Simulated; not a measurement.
**Single-point calculation of TiO₂ (part 1 of 2)**

- system: TiO₂ (slab, 24 atoms in the cell)
- method: DFT PBE, scalar-relativistic, plane waves, PAW, no spin polarisation

The structure derives from an entry of the Crystallography Open Database. It belongs to a series of runs on one base structure; here: clean surface. Figures and captions count atoms from 1; the log counts them from 0 in places.

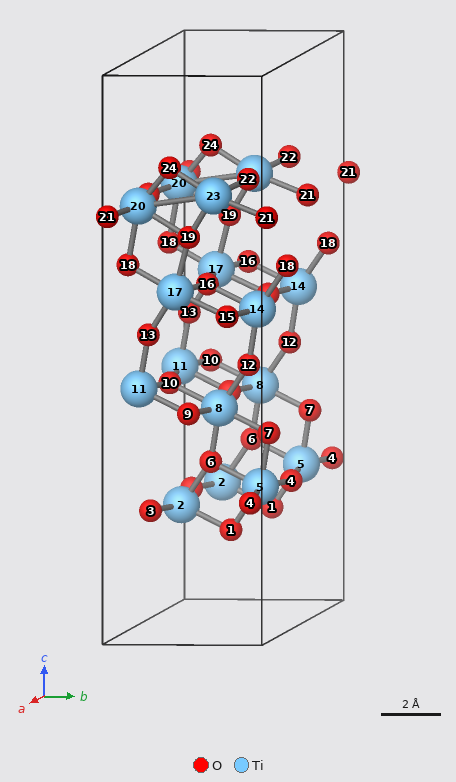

Figure 1. The input geometry (ball-and-stick view of the 2 × 1 repeat of the cell, with the vacuum cut short, seen slightly off an axis; atoms are numbered from 1 in the order of the input). An atom can appear more than once, as a periodic image.

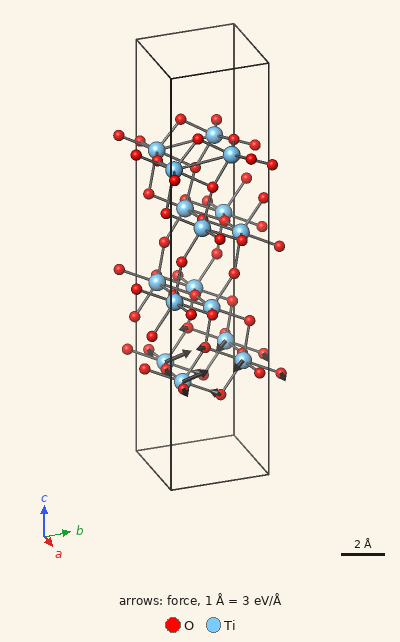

Figure 2. Forces on the atoms as black arrows (ball-and-stick view of the 2 × 1 repeat of the cell, with the vacuum cut short, seen slightly off an axis; bonded neighbours outside the cell are drawn too); the smallest are left out. The largest act on Ti2 (4.08 eV/Å); Ti5 (2.25 eV/Å); O1 (1.85 eV/Å); O3 (1.39 eV/Å), among others. Atoms are counted from 1 in the order of the input and aren't labelled in the picture. The geometry is not a stationary point of this energy.

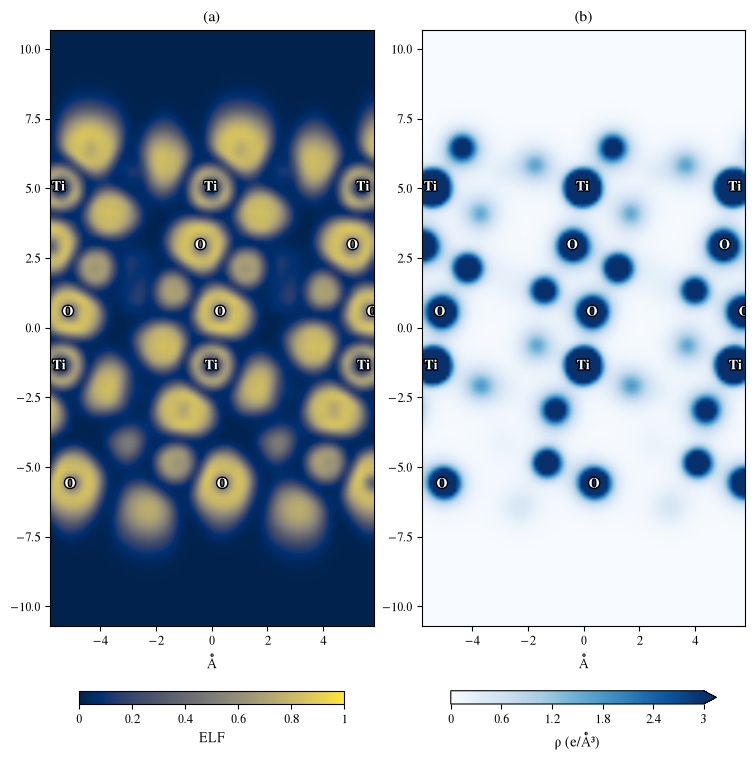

Figure 3. (a) ELF; (b) valence electron density on the (100) plane of the calculation cell, a cut from vacuum to vacuum. Atoms in the plane: O and Ti. Ti–O (1.96 Å): ρ at the midpoint is about 0.67 e/Å³; the ELF is about 0.25 at the midpoint. The density dies away to nearly zero in the vacuum. The strong features right at Ti lie inside the PAW spheres (semicore, d or f shells) and say nothing about bonding. The fields are those of the smooth PAW valence density.

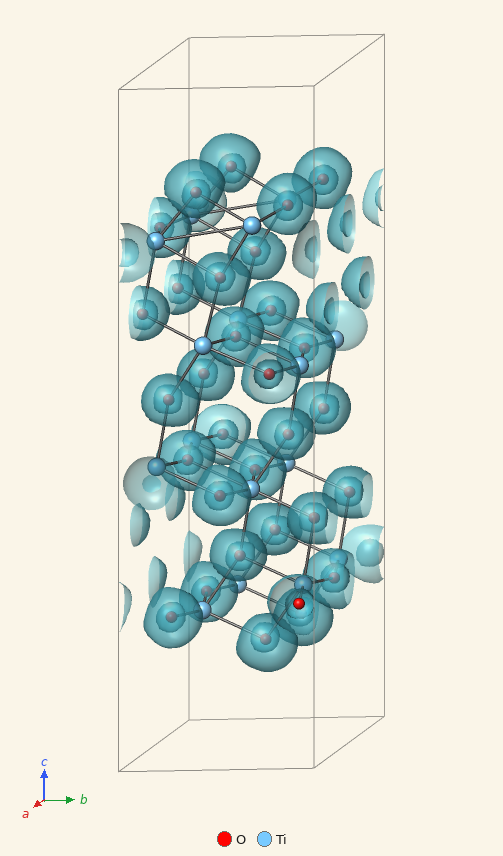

Figure 4. Isosurface of the electron localisation function at 0.75 (cyan), seen slightly off an axis. Only the valence region is drawn (cores and ρ < 0.01 e/Å³ removed). Sticks mark near contacts. Along the contacts the grid gives the following. Ti–O (1.78 Å): the ELF is about 0.30 at the midpoint. Ti–Ti (2.84 Å): the ELF is about 0.15 at the midpoint.

The input and output of the run follow.

Input
```yaml
crystal:
  lattice:
    - [3.785, 0.0, 0.0]
    - [-1.8925, 5.11962941, 0.0]
    - [0.0, 0.0, 32.8831225267]
  atoms:
    - { symbol: O, position: [0.31501439, 0.63002878, 0.3041073728] }
    - { symbol: Ti, position: [0.13664531, 0.27329062, 0.3262035763] }
    - { symbol: O, position: [0.599175715, 0.19835143, 0.3308452783] }
    - { symbol: O, position: [0.95827623, 0.91655246, 0.3482997892] }
    - { symbol: Ti, position: [0.420806635, 0.84161327, 0.3529414912] }
    - { symbol: O, position: [0.242437555, 0.48487511, 0.3750377041] }
    - { symbol: O, position: [0.451659695, 0.90331939, 0.4110590138] }
    - { symbol: Ti, position: [0.27329062, 0.54658124, 0.4331552267] }
    - { symbol: O, position: [0.735821025, 0.47164205, 0.4377969287] }
    - { symbol: O, position: [0.09492154, 0.18984308, 0.4552514302] }
    - { symbol: Ti, position: [0.557451945, 0.11490389, 0.4598931323] }
    - { symbol: O, position: [0.379082865, 0.75816573, 0.4819893452] }
    - { symbol: O, position: [0.5912460602, 0.1824913254, 0.5184482448] }
    - { symbol: Ti, position: [0.4102609816, 0.8205224125, 0.542123269] }
    - { symbol: O, position: [0.8747807616, 0.7495601436, 0.5452252799] }
    - { symbol: O, position: [0.2303058651, 0.4606108285, 0.5641650094] }
    - { symbol: Ti, position: [0.6882480819, 0.3764937924, 0.5667251092] }
    - { symbol: O, position: [0.5178594559, 0.0357170144, 0.5912604511] }
    - { symbol: O, position: [0.7366574541, 0.4733155965, 0.6263418267] }
    - { symbol: Ti, position: [0.5550590179, 0.1101202481, 0.6549154623] }
    - { symbol: O, position: [0.0173960193, 0.0347918703, 0.6546965307] }
    - { symbol: O, position: [0.3770265634, 0.7540533723, 0.6800038644] }
    - { symbol: Ti, position: [0.8259635339, 0.6519277006, 0.6727962104] }
    - { symbol: O, position: [0.6680519567, 0.3361059445, 0.698807476] }
basis:
  ecutwfc: 420.0
  fft_grid_basis: typed
kpoints:
  mp_grid: { grid: [17, 12, 1] }
hamiltonian:
  xc: pbe
  pseudopotentials: { kind: paw }
scf:
  occupations: { method: gaussian, width: 0.05 }
output:
  forces: true
  eigenvalues: true
  band_densities:
    - { e_range: [-3.0, -2.2] }
    - { e_range: [-2.2, -1.6] }
    - { e_range: [-1.6, -1.25] }
    - { e_range: [-1.25, 0.0] }
    - { e_range: [0.0, 1.25] }
    - { e_range: [1.25, 1.6] }
    - { e_range: [1.6, 2.2] }
    - { e_range: [2.2, 2.8] }
  band_residual_tolerance: 1.0e-05
  write_potential: true
  elf: true
  write_density: true
  volumetric_format: npy
efield:
  axis: 3
  dipole_correction: true
  ramp_width: 0.04
checkpoint:
  read: start.run
  write: ck
  compress: false
  write_wavefunctions: false
  write_every: 100000
```

Launched with:
```bash
dft run input.yaml --threads 4 --pin off --max-ram 8847MiB --backend cpu --events-out ev --progress --plain --runs-dir out
```

The program's output
```
Warning: the atoms were moved onto the symmetric positions of the space group found under crystal.symmetry.tolerance 1.0e-5 (fractional; no operation is sought that the atoms, as they stand in a round, miss by more than twice it, and no atom is moved by as much as it), and the run uses the moved positions. Before a round's move an operation carried an atom to 8.78e-6 Å from where it should land, the largest such distance. Atom 16 (counting from 0) moved farthest, by 4.49e-6 Å; the longest move in fractions of the cell, of whichever atom, is 0.11 of the tolerance, in 1 round. To run the atoms as typed, lower crystal.symmetry.tolerance until the operations that they miss are no longer found, or set crystal.symmetry.detect: false (a key that needs symmetry detection or time reversal refuses this as the deck is read). The positions used, in the order of the run's atom list: position: [0.31501439, 0.63002878, 0.3041073728]; position: [0.13664531, 0.27329062, 0.3262035763]; position: [0.5991757149999999, 0.19835143, 0.3308452783]; position: [0.9582762300000001, 0.91655246, 0.3482997892]; position: [0.420806635, 0.84161327, 0.3529414912]; position: [0.242437555, 0.48487511, 0.3750377041]; position: [0.451659695, 0.90331939, 0.4110590138]; position: [0.27329062, 0.54658124, 0.4331552267]; position: [0.7358210249999999, 0.47164205, 0.4377969287]; position: [0.09492154, 0.18984308, 0.4552514302]; position: [0.557451945, 0.11490389, 0.4598931323]; position: [0.379082865, 0.75816573, 0.4819893452]; position: [0.5912456627, 0.1824913254, 0.5184482448]; position: [0.41026120625, 0.8205224125, 0.542123269]; position: [0.8747800718000001, 0.7495601436, 0.5452252799]; position: [0.23030541425, 0.4606108285, 0.5641650094]; position: [0.6882468961999999, 0.3764937924, 0.5667251092]; position: [0.5178585071999999, 0.0357170144, 0.5912604511]; position: [0.73665779825, 0.4733155965, 0.6263418267]; position: [0.5550601240499999, 0.1101202481, 0.6549154623]; position: [0.01739593515, 0.0347918703, 0.6546965307]; position: [0.37702668615, 0.7540533723, 0.6800038644]; position: [0.8259638503, 0.6519277006, 0.6727962104]; position: [0.6680529722499999, 0.3361059445, 0.698807476];
Warning: crystal.symmetry: narrowed to the stabiliser of the k-point mesh — unitary ops 2 → 1; excluded 1 operation that carries a point of the 17×12×1 mesh (shift [0, 0, 0]) off the mesh (the run samples exactly the mesh kpoints.mp_grid names, as under crystal.symmetry.detect: false, and its converged state has the mesh's symmetry, not the crystal's; ε∞, the Born charges and the force constants of a linear response (`dielectric:` by the response, `phonons.method: dfpt`) are averaged over those of the crystal's operations that the state keeps within a tolerance, where `mesh_tensors`, `unaveraged_element` or `gamma_mean_max_change_ev_ang2` stands beside them; a row that `dielectric.field_direction` solves alone is averaged likewise, with nothing beside; a Γ-centred mesh of equal divisions is mapped onto itself by every operation and keeps the whole group, as does a half-shifted one under kpoints.further_shifts: images)
Warning: checkpoint.read: the run can stay near the saved state's solution: 3 site(s) moved relative to the saved geometry (max |Δs| = 1.186e-6 fractional); the SCF starts from the saved state under `checkpoint.density_extrapolation: transplant`, in force with no word given. A run without `checkpoint.read` takes nothing of the state. A lower free energy from it at the same positions (and U, V and field ramp, if any) shows a solution that this start missed, and an equal or higher one rules none out (checkpoint.read, Limitations, in the input reference)
Warning: checkpoint.read: spin treatment differs: saved collinear, current unpolarized; the saved charge density seeds this run and the saved magnetisation is not carried: this deck is unpolarised; the saved density holds an absolute magnetisation of 1.6e-5 μB; saved orbitals and DFT+U occupations are not carried; the saved PAW projector densities are carried summed over spin
Engine: dft, aarch64-unknown-linux-gnu
Pseudopotentials: kind: paw
Pseudopotential: O, paw, valence charge 6, recommended cutoff 420 eV (normal), O.paw
Pseudopotential: Ti, paw, valence charge 12, recommended cutoff 420 eV (normal), Ti.paw
Functional definition: PBE
  parameter kappa = 0.804
  parameter beta = 0.06672455060314922
  exchange = pbe_x(kappa = kappa, mu = beta*pi^2/3)
  correlation = pbe_c(beta = beta)
Crystal: 24 atoms, lattice volume = 637.202 Å³
Basis set: ecut = 420 eV, 12447 PW (Γ), exchange–correlation on 54×80×450 points (8 copies of the dense FFT grid, shifted against one another)
Bands: 120, of which v1, the nominal top of the filled ones, is band 96 counted from 1 (95 counted from 0)
Symmetry: 1 space group operations
k-points: 103 of 204 (time reversal used)
Non-local potential: O, projectors of the file, l = 0: 2, l = 1: 2, l = 2: 1
Non-local potential: Ti, projectors of the file, l = 0: 3, l = 1: 2, l = 2: 3, l = 3: 1
PAW form: soft (Blöchl's): semilocal exchange-correlation on the pseudo side does not see the compensation charge
PAW one-centre angular grid: O, 110 points (default); XC on 64 Gauss nodes
PAW one-centre angular grid: Ti, 590 points (default); XC on 64 Gauss nodes
Initial density: read from a saved state, or passed on in memory by an earlier SCF of this step, an earlier step, the calling program or the single point that the run made first, carried with its atoms to this geometry
Initial wavefunctions: pseudopotential atomic-orbital guess
Functional: x = pbe(κ = 0.804, μ = 0.2195149727645171), c = pbe(β = 0.06672455060314922)
iter 1 solved again at ethr=3.22e-7 eV; its pass at ethr=3.10e-3 eV (dr2=6.19e-4 eV) is discarded
```

Run time: the run behind this (24 atoms in its input, 3 SCF iterations) needed 16 min of wall time on 4 threads of Arm Neoverse V2, with a peak memory of 6.8 GiB. The host was shared with other jobs. The program was a development build.
